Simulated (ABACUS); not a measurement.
Single-point calculation at one volume of an equation of state, with input and output: TlBr (part 1 of 2)

TlBr (2 atoms in the cell), computed with Kohn-Sham DFT of a periodic cell, PBE, PseudoDojo NC SR 0.4.1 PBE standard, no spin polarisation (ABACUS 3.10.1).

The structure derives from a Materials Project entry. It belongs to a series of runs on one base structure; here: volume scaled by 0.98.

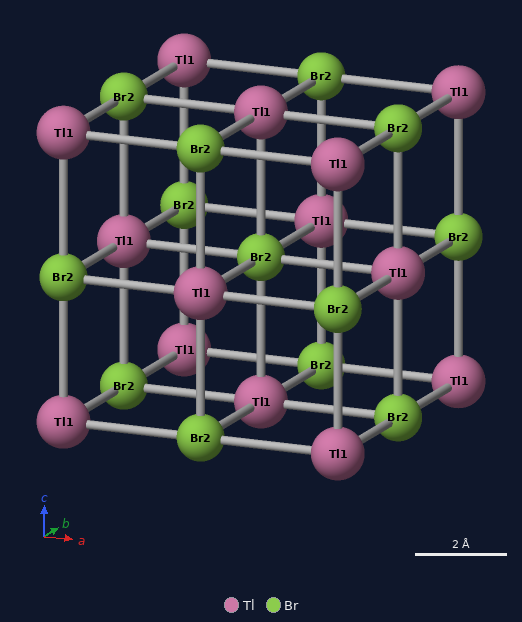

Fig. 1: The input geometry (ball-and-stick view of the cell 4 times as large as that of the calculation, set on its symmetry axes, seen slightly off an axis; atoms are numbered from 1 in the order of the input). Near neighbours in the crystal (not all of them lie inside the picture): Tl has 6 Br at 3.32 Å; Br has 6 Tl at 3.32 Å.

Input
```
INPUT_PARAMETERS
suffix              TlBr
calculation         scf
basis_type          lcao
pseudo_dir          ./
orbital_dir         ./
symmetry            1
dft_functional      pbe
ecutwfc             100
pseudo_rcut         10
nspin               1
nbands              13
ks_solver           genelpa
smearing_method     fd
smearing_sigma      0.00367493
scf_thr             1e-07
scf_nmax            100
mixing_type         broyden
mixing_beta         0.7
cal_force           1
cal_stress          1
out_mul             1
```

File STRU
```
ATOMIC_SPECIES
Tl 204.3800 Tl.upf
Br 79.9040 Br.upf

NUMERICAL_ORBITAL
Tl_confined-atom_8au_1s1p1d.orb
Br_confined-atom_7au_1s1p.orb

LATTICE_CONSTANT
1.8897261246

LATTICE_VECTORS
0.0000000000 3.3196112772 3.3196112772
3.3196112772 0.0000000000 3.3196112772
3.3196112772 3.3196112772 0.0000000000

ATOMIC_POSITIONS
Direct

Tl
0.0
1
0.0000000000 0.0000000000 0.0000000000 1 1 1

Br
0.0
1
0.5000000000 0.5000000000 0.5000000000 1 1 1
```

File KPT
```
K_POINTS
0
Gamma
7 7 7 0 0 0
```

Run as:
```bash
OMP_NUM_THREADS=1 mpirun -np 4 abacus > log
```

Output
```
ABACUS v3.10.1

               Atomic-orbital Based Ab-initio Computation at UStc

 ------------------------------------------------------------------------------------

 READING GENERAL INFORMATION
                           global_out_dir = OUT.TlBr/
                           global_in_card = INPUT
                               pseudo_dir = ./
                              orbital_dir = ./
                                    DSIZE = 4
                                    GSIZE = 1

 READING UNITCELL INFORMATION
                                    ntype = 2
                  lattice constant (Bohr) = 1.88973
              lattice constant (Angstrom) = 1

 READING ATOM TYPE 1
                               atom label = Tl
                      L=0, number of zeta = 1
                      L=1, number of zeta = 1
                      L=2, number of zeta = 1
             number of atom for this type = 1

 READING ATOM TYPE 2
                               atom label = Br
                      L=0, number of zeta = 1
                      L=1, number of zeta = 1
             number of atom for this type = 1

                        TOTAL ATOM NUMBER = 2
DIRECT COORDINATES
    atom                   x                   y                   z     mag                  vx                  vy                  vz
taud_Tl1            0.0000000000        0.0000000000        0.0000000000  0.0000        0.0000000000        0.0000000000        0.0000000000
taud_Br1            0.5000000000        0.5000000000        0.5000000000  0.0000        0.0000000000        0.0000000000        0.0000000000

                          Volume (Bohr^3) = 493.729
                             Volume (A^3) = 73.1629

 Lattice vectors: (Cartesian coordinate: in unit of a_0)
                   +0            +3.31961            +3.31961
             +3.31961                  +0            +3.31961
             +3.31961            +3.31961                  +0
 Reciprocal vectors: (Cartesian coordinate: in unit of 2 pi/a_0)
             -0.15062            +0.15062            +0.15062
             +0.15062            -0.15062            +0.15062
             +0.15062            +0.15062            -0.15062
 The esolver type has been set to : ksdft_lcao

                PAO radial cut off (Bohr) = 10

 Read in pseudopotential file is Tl.upf
                     pseudopotential type = NC
          exchange-correlation functional = PBE
                 nonlocal core correction = 1
                        valence electrons = 13
                                     lmax = 2
                           number of zeta = 3
                     number of projectors = 6
                           L of projector = 0
                           L of projector = 0
                           L of projector = 1
                           L of projector = 1
                           L of projector = 2
                           L of projector = 2
                PAO radial cut off (Bohr) = 10

 Read in pseudopotential file is Br.upf
                     pseudopotential type = NC
          exchange-correlation functional = PBE
                 nonlocal core correction = 1
                        valence electrons = 7
                                     lmax = 2
                           number of zeta = 2
                     number of projectors = 6
                           L of projector = 0
                           L of projector = 0
                           L of projector = 1
                           L of projector = 1
                           L of projector = 2
                           L of projector = 2
     initial pseudo atomic orbital number = 13

 SETUP THE ELECTRONS NUMBER
            electron number of element Tl = 13
      total electron number of element Tl = 13
            electron number of element Br = 7
      total electron number of element Br = 7
            AUTOSET number of electrons:  = 20
                           occupied bands = 10
                                   NLOCAL = 13
                                   NBANDS = 13
                                   NBANDS = 13
                                   NLOCAL = 13

%%%%%%%%%%%%%%%%%%%%%%%%%%%%%%%%%%%%%%%%%%%%%%%%%%%%%%%%%%%%%%%%%%%%%%%%%%%%%%%%%%%%%%%%%%%%%%%%%%%%%%%%%%
 Warning: the number of valence electrons in pseudopotential > 3 for Tl: [Xe] 4f14 5d10 6s2 6p1
 Pseudopotentials with additional electrons can yield (more) accurate outcomes, but may be less efficient.
 If you're confident that your chosen pseudopotential is appropriate, you can safely ignore this warning.
%%%%%%%%%%%%%%%%%%%%%%%%%%%%%%%%%%%%%%%%%%%%%%%%%%%%%%%%%%%%%%%%%%%%%%%%%%%%%%%%%%%%%%%%%%%%%%%%%%%%%%%%%%

 SETUP THE PLANE WAVE BASIS
 energy cutoff for charge/potential (unit:Ry) = 400
            fft grid for charge/potential = [ 60, 60, 60 ]
                        fft grid division = [ 3, 3, 3 ]
        big fft grid for charge/potential = [ 20, 20, 20 ]
                                     nbxx = 2000
                                     nrxx = 54000

 SETUP PLANE WAVES FOR CHARGE/POTENTIAL
                    number of plane waves = 66539
                         number of sticks = 2173

 PARALLEL PW FOR CHARGE/POTENTIAL
     PROC   COLUMNS(POT)             PW
        1            544          16635
        2            544          16635
        3            543          16634
        4            542          16635
 --------------- sum -------------------
        4           2173          66539
                            number of |g| = 533
                                  max |g| = 36.1167
                                  min |g| = 0

----------- Double Check Mixing Parameters Begin ------------
mixing_type: broyden
mixing_beta: 0.7
mixing_gg0: 1
mixing_gg0_min: 0.1
mixing_ndim: 8
----------- Double Check Mixing Parameters End ------------

 LATTICE VECTORS: (CARTESIAN COORDINATE: IN UNIT OF A0)
                   +0            +3.31961            +3.31961
             +3.31961                  +0            +3.31961
             +3.31961            +3.31961                  +0
                       right hand lattice = 1
                                   NORM_A = 4.69464
                                   NORM_B = 4.69464
                                   NORM_C = 4.69464
                           ALPHA (DEGREE) = 60
                           BETA  (DEGREE) = 60
                           GAMMA (DEGREE) = 60

 The lattice vectors have been changed (STRU_SIMPLE.cif)

(for optimal symmetric configuration:)
                             BRAVAIS TYPE = 3
                     BRAVAIS LATTICE NAME = 03. Cubic F (face-centered)
                                    ibrav = 3
                                    IBRAV = 3
                                  BRAVAIS = FACE CENTERED CUBIC
                       LATTICE CONSTANT A = 6.63922
Original cell was already a primitive cell.
                        ROTATION MATRICES = 48
              PURE POINT GROUP OPERATIONS = 48
                   SPACE GROUP OPERATIONS = 48
                              POINT GROUP = O_h
               POINT GROUP IN SPACE GROUP = O_h

 SETUP K-POINTS
                                    nspin = 1
                   Input type of k points = Monkhorst-Pack(Gamma)
                                   nkstot = 343
                       right hand lattice = 1
(for reciprocal lattice: )
                             BRAVAIS TYPE = 2
                     BRAVAIS LATTICE NAME = 02. Cubic I (body-centered)
                                    ibrav = 2
                       right hand lattice = 1
(for k-lattice: )
                             BRAVAIS TYPE = 2
                     BRAVAIS LATTICE NAME = 02. Cubic I (body-centered)
                                    ibrav = 2
                       right hand lattice = 1
                        ROTATION MATRICES = 48
                               nkstot_ibz = 20
K-POINTS REDUCTION ACCORDING TO SYMMETRY
     IBZ    DIRECT_X    DIRECT_Y    DIRECT_Z  WEIGHT  ibz2bz
       1  0.00000000  0.00000000  0.00000000  0.0029       0
       2  0.14285714  0.14285714  0.14285714  0.0233       1
       3  0.28571429  0.28571429  0.28571429  0.0233       2
       4  0.42857143  0.42857143  0.42857143  0.0233       3
       5  0.14285714  0.14285714  0.00000000  0.0175       8
       6  0.28571429  0.14285714  0.28571429  0.0700       9
       7  0.42857143  0.28571429  0.42857143  0.0700      10
       8 -0.42857143  0.42857143  0.42857143  0.0700      11
       9  0.42857143  0.28571429  0.28571429  0.0700      12
      10  0.28571429  0.14285714  0.14285714  0.0350      13
      11  0.28571429  0.28571429  0.00000000  0.0175      16
      12  0.42857143  0.42857143  0.14285714  0.0700      17
      13 -0.28571429  0.42857143  0.42857143  0.0700      18
      14 -0.42857143  0.28571429  0.28571429  0.0350      19
      15  0.42857143  0.42857143  0.00000000  0.0175      24
      16 -0.14285714  0.42857143  0.42857143  0.0350      25
      17  0.42857143  0.28571429  0.14285714  0.0700      66
      18 -0.42857143  0.42857143  0.28571429  0.1399      67
      19 -0.42857143  0.42857143  0.14285714  0.0700      74
      20 -0.28571429  0.42857143  0.28571429  0.0700      75

                               nkstot now = 20
[... K-POINTS DIRECT COORDINATES: 20 rows ...]

           k-point number in this process = 20
       minimum distributed K point number = 20
[... stars of the k points ...]

[... K-POINTS CARTESIAN COORDINATES: 20 rows ...]

[... K-POINTS DIRECT COORDINATES: 20 rows ...]

 SETUP PLANE WAVES FOR WAVE FUNCTIONS
     energy cutoff for wavefunc (unit:Ry) = 100
              fft grid for wave functions = [ 60, 60, 60 ]
                    number of plane waves = 10177
                         number of sticks = 625

 PARALLEL PW FOR WAVE FUNCTIONS
     PROC   COLUMNS(POT)             PW
        1            156           2544
        2            156           2544
        3            156           2544
        4            157           2545
 --------------- sum -------------------
        4            625          10177

 SET NONLOCAL PSEUDOPOTENTIAL PROJECTORS
 SET NONLOCAL PSEUDOPOTENTIAL PROJECTORS
 max number of nonlocal projetors among all species is 6

 -------------------------------------------
 SELF-CONSISTENT
 -------------------------------------------

 SETUP SEARCHING RADIUS FOR PROGRAM TO SEARCH ADJACENT ATOMS
                  longest orb rcut (Bohr) = 8
   longest nonlocal projector rcut (Bohr) = 2.62
                     search radius (Bohr) = 21.2
              searching radius is (Bohr)) = 21.2
         searching radius unit is (Bohr)) = 1.89
                         PeriodicBoundary = 1
                        Radius(unit:lat0) = 11.2
                                   glayer = [ 4, 4, 4 ]
                             glayer_minus = [ 3, 3, 3 ]

Find the coordinate range of the input atom(unit:lat0).
                                  min_tau = [ -19.9, -19.9, -19.9 ]
                                  max_tau = [ 23.2, 23.2, 23.2 ]
                                BoxNumber = [ 7, 7, 7 ]

 SETUP EXTENDED REAL SPACE GRID FOR GRID INTEGRATION
                          real space grid = [ 60, 60, 60 ]
                 big cell numbers in grid = [ 20, 20, 20 ]
             meshcell numbers in big cell = [ 3, 3, 3 ]
                        extended fft grid = [ 23, 23, 23 ]
                dimension of extened grid = [ 67, 67, 67 ]
                            UnitCellTotal = 125
              Atom number in sub-FFT-grid = 2
    Local orbitals number in sub-FFT-grid = 13
                                ParaV.nnr = 2355
                                 init_chg = atomic

 LCAO ALGORITHM --------------- ION=   1  ELEC=   1--------------------------------

 Density error is 0.0485859357157
----------------------------------------------------------
     Energy           Rydberg                 eV
----------------------------------------------------------
 E_KohnSham     -153.1759038753      -2084.0650890039
 E_Harris       -153.1117669836      -2083.1924618253
 E_Fermi        0.3830770447         5.2120305806
----------------------------------------------------------

 LCAO ALGORITHM --------------- ION=   1  ELEC=   2--------------------------------

 Density error is 0.00783789761925
----------------------------------------------------------
     Energy           Rydberg                 eV
----------------------------------------------------------
 E_KohnSham     -153.1856138996      -2084.1972006623
 E_Harris       -153.1902616500      -2084.2604365510
 E_Fermi        0.4005425717         5.4496612668
```

Run time: the PBE equation of state behind this (2 atoms in its input) took 2.3 s of wall time on 4 MPI ranks of Intel Xeon at 2.6 GHz (Ice Lake). The host was shared, so the time is rough.
